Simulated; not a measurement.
**F₄HNbO: one molecule under many settings**

Aim: run F₄HNbO under a spread of inputs, and see what each costs and gives.

The runs use an electronic-structure code, Gaussian basis; the settings change from run to run.

## 1. The relaxed structure

The geometry comes from an earlier relaxation with PBE0-D4 in a triple-zeta def2 set; it is a stationary point, not always the lowest conformer. Nb takes a core potential in def2 sets; no spin-orbit term is included.

SMILES `[OH][Nb]([F])([F])([F])[F]`, 7 atoms, charge 0, spin multiplicity 1.

Atoms are counted from 1 here; the program's logs count them from 0.

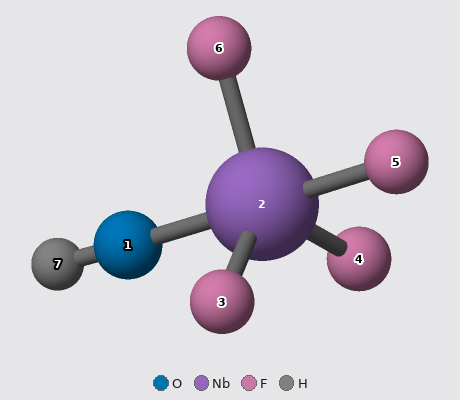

The geometry (oxygen blue, niobium purple, fluorine pink, hydrogen grey); atoms are numbered from 1 in the order of the file.

## 2. wB97X/def2-mTZVP

Contents of in.yaml:

```yaml
crystal:
  periodic: [false, false, false]
  atoms:
    - {symbol: O, position_ang: [0.078709, -1.349069, 0.629220]}
    - {symbol: Nb, position_ang: [-0.012426, 0.323834, -0.172841]}
    - {symbol: F, position_ang: [1.733847, 0.207150, -0.750884]}
    - {symbol: F, position_ang: [-1.379048, -0.206691, -1.288488]}
    - {symbol: F, position_ang: [-0.092951, 2.018742, -0.965139]}
    - {symbol: F, position_ang: [-0.406079, 1.133503, 1.435872]}
    - {symbol: H, position_ang: [0.139149, -2.195669, 1.066460]}
basis:
  gaussian: {orbitals: def2-mTZVP}
hamiltonian: {xc: {name: wB97X}}
output: {forces: true}
```

Started as:

```bash
> dft run in.yaml --threads 4 --pin off --events-out ev --progress --plain --max-ram 10444MiB
```

Standard output, cut to the lines that bear on the results:

```text
Functional definition: wB97X
  name "wB97X"
  cite "Chai & Head-Gordon, J. Chem. Phys. 128, 084106 (2008) doi:10.1063/1.2834918"
  cite "Becke, J. Chem. Phys. 107, 8554 (1997) doi:10.1063/1.475007"
[...]
  # The coefficients of nought are those of the uniform gas.
[...]
      + exact_x_lr(omega)
[...]
      + integral(e_c_pw_opposite_spin*poly(b97_u_opposite, 1, cos1, cos2, cos3, cos4))
1108 factors; their error is unknown
315 factors; integrals over basis functions are off by at most 1.0e-5 eV
[...]
mean field -14490.99349940 eV, -532.5341887546 hartree, gradient 3.6e-5 eV, S^2 0.000000; 0 other end points of the search recorded, 0 dependent functions left out
[...]
reference -14490.99346088 eV, -532.5341873392 hartree; 29, 29 occupied and 107, 107 virtual orbitals, 1108 factors
Total energy: -14490.99346088 eV, -532.5341873392 hartree
Atom 0 at     0.078709    -1.349069     0.629220 Å, force     0.009547    -0.393809     0.167684 eV/Å
Atom 1 at    -0.012426     0.323834    -0.172841 Å, force     0.010465    -0.168173     0.079704 eV/Å
Atom 2 at     1.733847     0.207150    -0.750884 Å, force     0.570915    -0.029272    -0.191926 eV/Å
Atom 3 at    -1.379048    -0.206691    -1.288488 Å, force    -0.447838    -0.166386    -0.369416 eV/Å
Atom 4 at    -0.092951     2.018742    -0.965139 Å, force    -0.031879     0.645609    -0.301955 eV/Å
Atom 5 at    -0.406079     1.133503     1.435872 Å, force    -0.127723     0.274057     0.522943 eV/Å
Atom 6 at     0.139149    -2.195669     1.066460 Å, force     0.016513    -0.162027     0.092967 eV/Å
Dipole moment:     0.038288    -0.680151     0.330084 e Å
```

Wall time 2.5 s (4 threads of INTEL XEON PLATINUM 8581C at 2.30GHz, shared host).

Largest force 0.713 eV/Å, dipole 3.64 D.

## 3. BLYP/ANO-RCC-VTZP

Set apart from the defaults: a grid of angular degree 23, D3(BJ) dispersion.

in.yaml, as its differences from that of step 2:

```diff
@@ -11,4 +11,4 @@
 basis:
-  gaussian: {orbitals: def2-mTZVP}
-hamiltonian: {xc: {name: wB97X}}
+  gaussian: {orbitals: ANO-RCC-VTZP, final_grid: {core_spheres: 8, valence_spheres: 7, degree: 23}}
+hamiltonian: {xc: {name: BLYP}, dispersion: d3bj}
 output: {forces: true}
```

Same command.

Standard output, cut to the lines that bear on the results:

```text
Functional definition: BLYP
  name "BLYP"
  cite "Becke, Phys. Rev. A 38, 3098 (1988) doi:10.1103/PhysRevA.38.3098"
  cite "Lee, Yang & Parr, Phys. Rev. B 37, 785 (1988) doi:10.1103/PhysRevB.37.785"
[...]
1721 factors; their error is unknown
[...]
mean field -116892.67311311 eV, -4295.7265042070 hartree, gradient 4.8e-5 eV, S^2 0.000000; 0 other end points of the search recorded, 0 dependent functions left out
[...]
reference -116892.67360246 eV, -4295.7265221904 hartree; 43, 43 occupied and 189, 189 virtual orbitals, 1721 factors
Total energy: -116892.94471398 eV, -4295.7364853550 hartree
Relativity: scalar
Atom 0 at     0.078709    -1.349069     0.629220 Å, force     0.021708    -0.580824     0.263480 eV/Å
Atom 1 at    -0.012426     0.323834    -0.172841 Å, force    -0.005168     0.111103    -0.045280 eV/Å
Atom 2 at     1.733847     0.207150    -0.750884 Å, force     1.001887    -0.070619    -0.328236 eV/Å
Atom 3 at    -1.379048    -0.206691    -1.288488 Å, force    -0.786008    -0.310170    -0.641105 eV/Å
Atom 4 at    -0.092951     2.018742    -0.965139 Å, force    -0.044306     0.877949    -0.415396 eV/Å
Atom 5 at    -0.406079     1.133503     1.435872 Å, force    -0.221711     0.455320     0.920682 eV/Å
Atom 6 at     0.139149    -2.195669     1.066460 Å, force     0.033597    -0.482760     0.245856 eV/Å
Dipole moment:     0.035548    -0.626953     0.304884 e Å
```

Wall time 3.5 s (4 threads of INTEL XEON PLATINUM 8581C at 2.30GHz, shared host); peak memory 0.53 GiB.

Largest force 1.061 eV/Å, dipole 3.35 D.

## 4. BLYP/def2-TZVP

Set apart from the defaults: density fitting with def2-universal-jkfit, D4 dispersion.

in.yaml, as its differences from that of step 3:

```diff
@@ -11,4 +11,3 @@
 basis:
-  gaussian: {orbitals: ANO-RCC-VTZP, final_grid: {core_spheres: 8, valence_spheres: 7, degree: 23}}
-hamiltonian: {xc: {name: BLYP}, dispersion: d3bj}
-output: {forces: true}
+  gaussian: {orbitals: def2-TZVP, fitting: {mean_field: def2-universal-jkfit}}
+hamiltonian: {xc: {name: BLYP}, dispersion: d4}
```

Same command.

Standard output:

```text
Functional definition: BLYP
  name "BLYP"
  cite "Becke, Phys. Rev. A 38, 3098 (1988) doi:10.1103/PhysRevA.38.3098"
  cite "Lee, Yang & Parr, Phys. Rev. B 37, 785 (1988) doi:10.1103/PhysRevB.37.785"
  parameter beta = 0.0042
  parameter a = 0.04918
  parameter b = 0.132
  parameter c = 0.2533
  parameter d = 0.349
  exchange = b88_x(beta = beta)
  correlation = lyp_c(a = a, b = b, c = c, d = d)
658 factors; integrals over basis functions are off by at most 1.6e0 eV
mean field evaluation 1: about -14477.5786 eV, gradient 1.1e2 eV
mean field evaluation 2: about -14238.2009 eV, gradient 3.6e2 eV
mean field evaluation 4: about -14490.9248 eV, gradient 4.7e1 eV
mean field evaluation 8: about -14494.5906 eV, gradient 8.2e-1 eV
mean field evaluation 16: about -14494.5963 eV, gradient 6.0e-5 eV
mean field -14494.59633483 eV, -532.6665905147 hartree, gradient 6.0e-5 eV, S^2 0.000000; 0 other end points of the search recorded, 0 dependent functions left out
reference -14494.59675262 eV, -532.6666058682 hartree; 29, 29 occupied and 172, 172 virtual orbitals, 658 factors
Total energy: -14494.87983586 eV, -532.6770089855 hartree
```

Run time: 0.9 s. Hardware: 4 threads of INTEL XEON PLATINUM 8581C at 2.30GHz, shared host.

## 5. RPA/STO-3G

in.yaml, as its differences from that of step 4:

```diff
@@ -11,3 +11,4 @@
 basis:
-  gaussian: {orbitals: def2-TZVP, fitting: {mean_field: def2-universal-jkfit}}
-hamiltonian: {xc: {name: BLYP}, dispersion: d4}
+  gaussian: {orbitals: STO-3G}
+hamiltonian: {xc: {name: HF}}
+correlation: {method: rpa}
```

Launched as before.

Standard output:

```text
Functional definition: HF
  name "HF"
  cite "Fock, Z. Phys. 61, 126 (1930) doi:10.1007/BF01340294"
  parent pbe
  exchange = exact_x
  correlation = 0
711 factors; integrals over basis functions are off by at most 2.1e-4 eV
mean field evaluation 1: about -113813.7098 eV, gradient 5.0e1 eV
mean field evaluation 2: about -113813.8157 eV, gradient 5.0e1 eV
mean field evaluation 4: about -113822.4612 eV, gradient 1.9e0 eV
mean field evaluation 8: about -113822.4754 eV, gradient 3.0e-4 eV
mean field -113822.47536651 eV, -4182.8988180745 hartree, gradient 2.6e-6 eV, S^2 0.000000; 0 other end points of the search recorded, 0 dependent functions left out
19 core orbitals not correlated: weight in the atoms' cores, before any rotation towards them, 0.999 or more for the frozen orbitals, at most 0.000 for the correlated occupied ones
reference -113822.47536651 eV, -4182.8988180745 hartree; 24, 24 occupied and 10, 10 virtual orbitals, 711 factors
Total energy: -113831.14660707 eV, -4183.2174802873 hartree
```

It took 0.3 s on 4 threads of INTEL XEON PLATINUM 8581C at 2.30GHz, shared host.

## 6. r2SCAN/def2-TZVP

Options: charge -1, multiplicity 2, restricted open-shell orbitals, coordinates scaled by 0.96, finite nuclei, D3(BJ) with three-body dispersion.

Contents of in.yaml:

```yaml
crystal:
  periodic: [false, false, false]
  atoms:
    - {symbol: O, position_ang: [0.075561, -1.295107, 0.604051]}
    - {symbol: Nb, position_ang: [-0.011929, 0.310880, -0.165927]}
    - {symbol: F, position_ang: [1.664493, 0.198864, -0.720848]}
    - {symbol: F, position_ang: [-1.323886, -0.198423, -1.236948]}
    - {symbol: F, position_ang: [-0.089233, 1.937992, -0.926534]}
    - {symbol: F, position_ang: [-0.389836, 1.088163, 1.378437]}
    - {symbol: H, position_ang: [0.133583, -2.107843, 1.023802]}
basis:
  gaussian: {orbitals: def2-TZVP, nuclear_model: gaussian}
total_charge: -1
magnetization: {spin_polarized: false, initial_magnetization: 1}
hamiltonian: {xc: {name: r2SCAN}, dispersion: d3bjatm}
```

Same command.

Standard output, cut to the lines that bear on the results:

```text
Functional definition: r2SCAN
  name "r2SCAN"
  cite "Furness, Kaplan, Ning, Perdew & Sun, J. Phys. Chem. Lett. 11, 8208 (2020) doi:10.1021/acs.jpclett.0c02405"
  cite "Furness, Kaplan, Ning, Perdew & Sun, J. Phys. Chem. Lett. 11, 9248 (2020) doi:10.1021/acs.jpclett.0c03077"
  parent r2scan
[...]
1137 factors; their error is unknown
[...]
mean field -14489.83951267 eV, -532.4917805246 hartree, gradient 8.4e-6 eV, S^2 0.750000; 22 other end points of the search recorded, 0 dependent functions left out
reference -14489.83955279 eV, -532.4917819990 hartree; 30, 29 occupied and 171, 172 virtual orbitals, 1137 factors
Total energy: -14489.87191872 eV, -532.4929714251 hartree
```

It took 66 s on 4 threads of INTEL XEON PLATINUM 8581C at 2.30GHz, shared host; peak memory 0.68 GiB.

## 7. PBE0-DH/x2c-TZVPPall

This run has multiplicity 3, the search for lower states set to full.

Contents of in.yaml:

```yaml
crystal:
  periodic: [false, false, false]
  atoms:
    - {symbol: O, position_ang: [0.078709, -1.349069, 0.629220]}
    - {symbol: Nb, position_ang: [-0.012426, 0.323834, -0.172841]}
    - {symbol: F, position_ang: [1.733847, 0.207150, -0.750884]}
    - {symbol: F, position_ang: [-1.379048, -0.206691, -1.288488]}
    - {symbol: F, position_ang: [-0.092951, 2.018742, -0.965139]}
    - {symbol: F, position_ang: [-0.406079, 1.133503, 1.435872]}
    - {symbol: H, position_ang: [0.139149, -2.195669, 1.066460]}
basis:
  gaussian: {orbitals: x2c-TZVPPall}
magnetization: {spin_polarized: true, initial_magnetization: 2}
hamiltonian: {xc: {name: PBE0-DH}}
scf: {lower_state_search: full}
output: {forces: true}
```

Same command.

Standard output, cut to the lines that bear on the results:

```text
Functional definition: PBE0-DH
  name "PBE0-DH"
  cite "Brémond & Adamo, J. Chem. Phys. 135, 024106 (2011) doi:10.1063/1.3604569"
  cite "Perdew, Burke & Ernzerhof, Phys. Rev. Lett. 77, 3865 (1996) doi:10.1103/PhysRevLett.77.3865"
[...]
1684 factors; integrals over basis functions are off by at most 8.6e-4 eV
[...]
mean field -116853.19297198 eV, -4294.2756357814 hartree, gradient 3.4e-9 eV, S^2 2.006950; 12 other end points of the search recorded, 0 dependent functions left out
19 core orbitals not correlated: weight in the atoms' cores, before any rotation towards them, 1.000 or more for the frozen orbitals, at most 0.000 for the correlated occupied ones
reference -116853.19301386 eV, -4294.2756373203 hartree; 25, 23 occupied and 204, 206 virtual orbitals, 1684 factors
second order -53.95358456 eV of doubles, -0.00000000 eV of singles
[...]
Total energy: -116859.93721193 eV, -4294.5234820280 hartree
Relativity: scalar
Atom 0 at     0.078709    -1.349069     0.629220 Å, force     0.401739    -6.902284     3.776463 eV/Å
Atom 1 at    -0.012426     0.323834    -0.172841 Å, force    -0.529611     7.874355    -6.222153 eV/Å
Atom 2 at     1.733847     0.207150    -0.750884 Å, force     0.963031    -0.614549     0.291477 eV/Å
Atom 3 at    -1.379048    -0.206691    -1.288488 Å, force    -0.548128    -0.697308     0.092356 eV/Å
Atom 4 at    -0.092951     2.018742    -0.965139 Å, force    -0.030755     0.975390    -0.320639 eV/Å
Atom 5 at    -0.406079     1.133503     1.435872 Å, force    -0.289048    -0.113280     2.085085 eV/Å
Atom 6 at     0.139149    -2.195669     1.066460 Å, force     0.032772    -0.522324     0.297411 eV/Å
Dipole moment:     0.082107    -1.510776     0.747739 e Å
```

Wall time 2.9 min (4 threads of INTEL XEON PLATINUM 8581C at 2.30GHz, shared host); peak memory 1.4 GiB.

Largest force 10.050 eV/Å, dipole 8.11 D, ⟨S²⟩ 2.007.

## 8. PBEsol/def2-SVPD

Options: atoms shaken by 0.03 Å, a grid of angular degree 47.

Contents of in.yaml:

```yaml
crystal:
  periodic: [false, false, false]
  atoms:
    - {symbol: O, position_ang: [0.075400, -1.353971, 0.618855]}
    - {symbol: Nb, position_ang: [0.013555, 0.336169, -0.157700]}
    - {symbol: F, position_ang: [1.789587, 0.225889, -0.716289]}
    - {symbol: F, position_ang: [-1.374942, -0.192412, -1.297419]}
    - {symbol: F, position_ang: [-0.084651, 1.999563, -0.940470]}
    - {symbol: F, position_ang: [-0.344463, 1.114971, 1.461549]}
    - {symbol: H, position_ang: [0.149442, -2.226731, 1.044290]}
basis:
  gaussian: {orbitals: def2-SVPD, final_grid: {core_spheres: 20, valence_spheres: 16, degree: 47}}
hamiltonian: {xc: {name: PBEsol}}
output: {forces: true}
```

The command is unchanged.

Standard output, cut to the lines that bear on the results:

```text
Functional definition: PBEsol
  name "PBEsol"
  cite "Perdew et al., Phys. Rev. Lett. 100, 136406 (2008) doi:10.1103/PhysRevLett.100.136406"
  cite "Perdew, Burke & Ernzerhof, Phys. Rev. Lett. 77, 3865 (1996) doi:10.1103/PhysRevLett.77.3865"
  parent pbesol
[...]
1266 factors; their error is unknown
[...]
mean field -14428.52540768 eV, -530.2385287263 hartree, gradient 3.8e-5 eV, S^2 0.000000; 0 other end points of the search recorded, 0 dependent functions left out
[...]
reference -14428.52546519 eV, -530.2385308398 hartree; 29, 29 occupied and 128, 128 virtual orbitals, 1266 factors
Total energy: -14428.52546519 eV, -530.2385308398 hartree
Atom 0 at     0.075400    -1.353971     0.618855 Å, force     0.121966    -0.680128     0.315196 eV/Å
Atom 1 at     0.013555     0.336169    -0.157700 Å, force     0.090821    -1.247047    -0.543416 eV/Å
Atom 2 at     1.789587     0.225889    -0.716289 Å, force    -0.103235    -0.001281     0.033392 eV/Å
Atom 3 at    -1.374942    -0.192412    -1.297419 Å, force     0.167312     0.064185     0.164316 eV/Å
Atom 4 at    -0.084651     1.999563    -0.940470 Å, force    -0.041521     1.240817    -0.547933 eV/Å
Atom 5 at    -0.344463     1.114971     1.461549 Å, force    -0.185720     0.403163     0.707104 eV/Å
Atom 6 at     0.149442    -2.226731     1.044290 Å, force    -0.049623     0.220292    -0.128658 eV/Å
Dipole moment:     0.038074    -0.573262     0.321832 e Å
```

Run time: 1.7 s. Hardware: 4 threads of INTEL XEON PLATINUM 8581C at 2.30GHz, shared host.

Largest force 1.363 eV/Å, dipole 3.16 D.

## 9. BHLYP/def2-SVP

Contents of in.yaml:

```yaml
crystal:
  periodic: [false, false, false]
  atoms:
    - {symbol: O, position_ang: [0.078709, -1.349069, 0.629220]}
    - {symbol: Nb, position_ang: [-0.012426, 0.323834, -0.172841]}
    - {symbol: F, position_ang: [1.733847, 0.207150, -0.750884]}
    - {symbol: F, position_ang: [-1.379048, -0.206691, -1.288488]}
    - {symbol: F, position_ang: [-0.092951, 2.018742, -0.965139]}
    - {symbol: F, position_ang: [-0.406079, 1.133503, 1.435872]}
    - {symbol: H, position_ang: [0.139149, -2.195669, 1.066460]}
basis:
  gaussian: {orbitals: def2-SVP}
hamiltonian: {xc: {name: BHLYP}}
output: {forces: true}
```

The command is unchanged.

Standard output, cut to the lines that bear on the results:

```text
Functional definition: BHLYP
  name "BHLYP"
  cite "Becke, J. Chem. Phys. 98, 1372 (1993) doi:10.1063/1.464304"
  cite "Becke, Phys. Rev. A 38, 3098 (1988) doi:10.1103/PhysRevA.38.3098"
  cite "Lee, Yang & Parr, Phys. Rev. B 37, 785 (1988) doi:10.1103/PhysRevB.37.785"
[...]
1012 factors; integrals over basis functions are off by at most 7.3e-4 eV
[...]
mean field -14470.86785952 eV, -531.7945851307 hartree, gradient 7.2e-5 eV, S^2 0.000000; 0 other end points of the search recorded, 0 dependent functions left out
[...]
reference -14470.86807222 eV, -531.7945929474 hartree; 29, 29 occupied and 77, 77 virtual orbitals, 1012 factors
Total energy: -14470.86807222 eV, -531.7945929474 hartree
Atom 0 at     0.078709    -1.349069     0.629220 Å, force    -0.005307     0.184487    -0.072804 eV/Å
Atom 1 at    -0.012426     0.323834    -0.172841 Å, force     0.011017    -0.124503     0.063145 eV/Å
Atom 2 at     1.733847     0.207150    -0.750884 Å, force    -0.198688     0.020899     0.063955 eV/Å
Atom 3 at    -1.379048    -0.206691    -1.288488 Å, force     0.152535     0.067014     0.120875 eV/Å
Atom 4 at    -0.092951     2.018742    -0.965139 Å, force     0.007472    -0.211432     0.095694 eV/Å
Atom 5 at    -0.406079     1.133503     1.435872 Å, force     0.046402    -0.085888    -0.185989 eV/Å
Atom 6 at     0.139149    -2.195669     1.066460 Å, force    -0.013430     0.149423    -0.084876 eV/Å
Dipole moment:     0.039722    -0.693445     0.337880 e Å
```

Wall time 1.1 s (4 threads of INTEL XEON PLATINUM 8581C at 2.30GHz, shared host).

Largest force 0.232 eV/Å, dipole 3.71 D.

## 10. r2SCAN/def2-mTZVPP

Options: charge +1, multiplicity 2, atoms shaken by 0.08 Å, high accuracy.

Contents of in.yaml:

```yaml
crystal:
  periodic: [false, false, false]
  atoms:
    - {symbol: O, position_ang: [0.171958, -1.292281, 0.567552]}
    - {symbol: Nb, position_ang: [0.036517, 0.309898, -0.170100]}
    - {symbol: F, position_ang: [1.747167, 0.161580, -0.693248]}
    - {symbol: F, position_ang: [-1.323851, -0.131071, -1.416513]}
    - {symbol: F, position_ang: [-0.125068, 1.958310, -0.941548]}
    - {symbol: F, position_ang: [-0.466242, 1.344388, 1.588299]}
    - {symbol: H, position_ang: [0.114420, -2.230664, 1.025402]}
basis:
  gaussian: {orbitals: def2-mTZVPP}
total_charge: 1
magnetization: {spin_polarized: true, initial_magnetization: 1}
hamiltonian: {xc: {name: r2SCAN}}
accuracy: high
output: {forces: true}
```

Same command.

Standard output, cut to the lines that bear on the results:

```text
Functional definition: r2SCAN
  name "r2SCAN"
  cite "Furness, Kaplan, Ning, Perdew & Sun, J. Phys. Chem. Lett. 11, 8208 (2020) doi:10.1021/acs.jpclett.0c02405"
  cite "Furness, Kaplan, Ning, Perdew & Sun, J. Phys. Chem. Lett. 11, 9248 (2020) doi:10.1021/acs.jpclett.0c03077"
  parent r2scan
[...]
3135 factors; integrals over basis functions are off by at most 6.5e-9 eV
[...]
mean field -14477.14399959 eV, -532.0252290244 hartree, gradient 1.5e-8 eV, S^2 0.758153; 10 other end points of the search recorded, 0 dependent functions left out
[...]
reference -14477.14400357 eV, -532.0252291706 hartree; 29, 28 occupied and 129, 130 virtual orbitals, 3135 factors
Total energy: -14477.14400357 eV, -532.0252291706 hartree
Atom 0 at     0.171958    -1.292281     0.567552 Å, force    -0.726465    -6.496723     3.690413 eV/Å
Atom 1 at     0.036517     0.309898    -0.170100 Å, force    -1.362317     2.671575    -0.432982 eV/Å
Atom 2 at     1.747167     0.161580    -0.693248 Å, force     0.935031     0.260762    -0.597584 eV/Å
Atom 3 at    -1.323851    -0.131071    -1.416513 Å, force     0.747785    -0.241983     0.499442 eV/Å
Atom 4 at    -0.125068     1.958310    -0.941548 Å, force    -0.340349     2.446725    -0.578506 eV/Å
Atom 5 at    -0.466242     1.344388     1.588299 Å, force     0.544346    -0.996385    -1.401034 eV/Å
Atom 6 at     0.114420    -2.230664     1.025402 Å, force     0.201969     2.356029    -1.179750 eV/Å
Dipole moment:    -0.011560    -0.834161     0.574627 e Å
```

It took 27 s on 4 threads of INTEL XEON PLATINUM 8581C at 2.30GHz, shared host; peak memory 1.1 GiB.

Largest force 7.507 eV/Å, ⟨S²⟩ 0.758.

## 11. The runs in one table

```csv
level,charge,multiplicity,geometry,functions,energy (eV),time
wB97X/def2-mTZVP,0,1,relaxed,136,-14490.993,2.5 s
BLYP/ANO-RCC-VTZP,0,1,relaxed,232,-116892.945,3.5 s
BLYP/def2-TZVP,0,1,relaxed,201,-14494.880,0.9 s
RPA/STO-3G,0,1,relaxed,53,-113831.147,0.3 s
r2SCAN/def2-TZVP,-1,2,scaled,201,-14489.872,66 s
PBE0-DH/x2c-TZVPPall,0,3,relaxed,248,-116859.937,2.9 min
PBEsol/def2-SVPD,0,1,shaken,157,-14428.525,1.7 s
BHLYP/def2-SVP,0,1,relaxed,106,-14470.868,1.1 s
r2SCAN/def2-mTZVPP,1,2,shaken,158,-14477.144,27 s
```

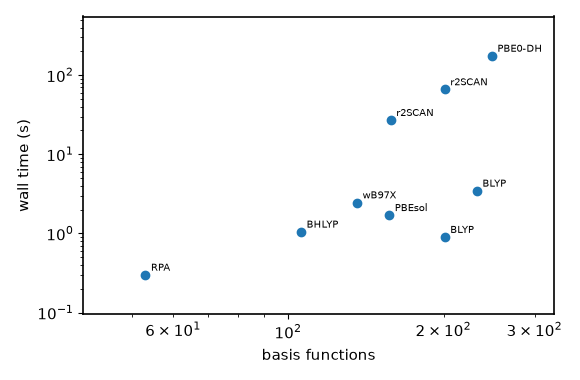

Wall time against the number of basis functions (shared host).

## 12. Outcome

| quantity | value |
| --- | --- |
| runs | 9 |
| quickest | RPA/STO-3G, 0.3 s |
| slowest | PBE0-DH/x2c-TZVPPall, 2.9 min |
| spread of total energies, same state and geometry | 102422.1 eV |
| dipole, same state and geometry | 3.35 to 3.71 D |

What this shows: PBE0-DH/x2c-TZVPPall took 584 times as long as RPA/STO-3G. The jobs differ in tasks and options as well as level. Total energies at one charge and spin differ by 102422 eV between levels, so only differences within one level mean anything. Some of these runs are scalar-relativistic and others not, which shifts the totals of all-electron atoms past neon by eV; core potentials, where a basis has them, take the core out of the total altogether. At the PBE0-D4/def2-TZVP geometry and in the same state, runs without warnings or point charges leave forces up to 1.06 eV/Å (BLYP/ANO-RCC-VTZP), against 1.4 eV/Å where the atoms were moved. At that geometry and state the dipole changes by 11 % between the lowest and highest value.

Hardware used for the timed run behind this: 4 threads of Arm Neoverse V2. The machine was shared with other jobs. The program was a development build.
